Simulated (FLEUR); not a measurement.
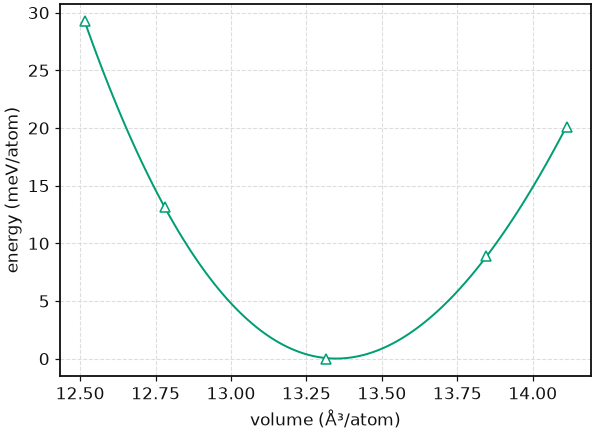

Plotted: energy against volume for TiCo, space group Pm-3m (No. 221).

Cell as given: a = 2.986 Å, b = 2.986 Å, c = 2.986 Å, α = 90.00°, β = 90.00°, γ = 90.00°; 2 atoms.

How it was computed, with FLEUR MaX-R8.1 (later development tree): all-electron LAPW DFT, collinear spins; energies at scaled volumes of the given cell, shape and fractions fixed, counted from the fit's minimum, third-order Birch-Murnaghan fit. Level: SCAN, collinear spin.

- k mesh: 9×9×9
- occupations: Fermi–Dirac
- smearing width: 0.05 eV
- potentials: all electron
- program settings: basis FLAPW, kmax 4.47 1/bohr

### What equilibrium volume and bulk modulus follow from the curve?

A third-order Birch–Murnaghan fit gives V0 = 13.35 Å³/atom, B0 = 162 GPa and B′ = 4.0.
